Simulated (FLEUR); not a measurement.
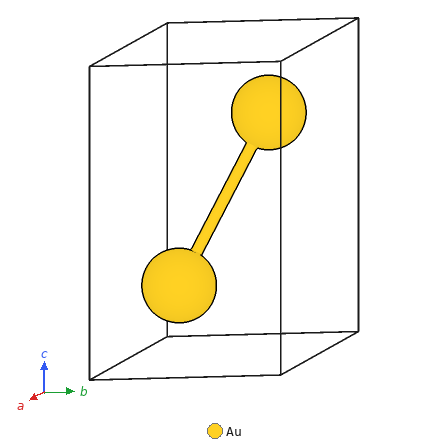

System: Au, space group P6_3/mmc (No. 194). The picture shows the conventional cell.

The given structure:
```yaml
crystal:
  lattice:
    - [2.90000, 0.00000, 0.00000]
    - [-1.45000, 2.51147, 0.00000]
    - [0.00000, 0.00000, 4.88000]
  atoms:
    - { symbol: Au, position: [0.66667, 0.33333, 0.25000] }
    - { symbol: Au, position: [0.33333, 0.66667, 0.75000] }
```

Calculation (FLEUR MaX-R8.1 (later development tree)): all-electron LAPW DFT, no spin polarisation; energies at scaled volumes of the given cell, shape and fractions fixed, counted from the fit's minimum, third-order Birch-Murnaghan fit. Level: SCAN.

- k mesh: 11×11×6
- occupations: Fermi–Dirac
- smearing width: 0.05 eV
- potentials: all electron
- program settings: basis FLAPW, kmax 4.1 1/bohr

What does the calculation give for the energy against volume? The volume takes the values 16.70, 17.06, 17.77, 18.48, 18.84 Å³/atom.

A third-order Birch–Murnaghan fit gives V0 = 17.19 Å³/atom, B0 = 165 GPa and B′ = 5.8. The energy is 7.53 meV/atom at volume 16.70 Å³/atom and 66.14 meV/atom at 18.84 Å³/atom; the lowest computed point is at volume 17.06 Å³/atom (0.53 meV/atom).

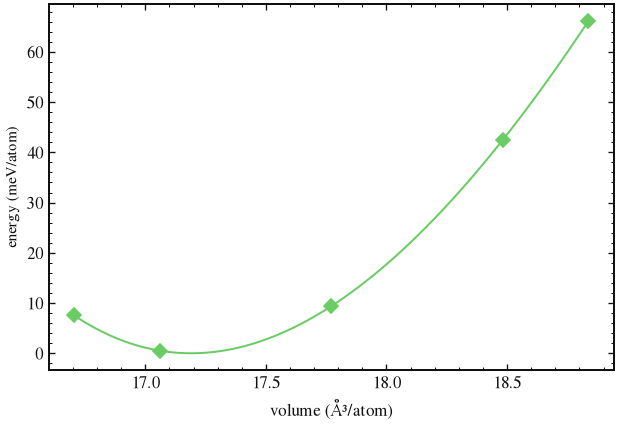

Keep in mind: spin-orbit coupling left out, heavy elements; shape and atomic fractions are frozen while scaling, which makes layered, chain and framework solids too stiff.
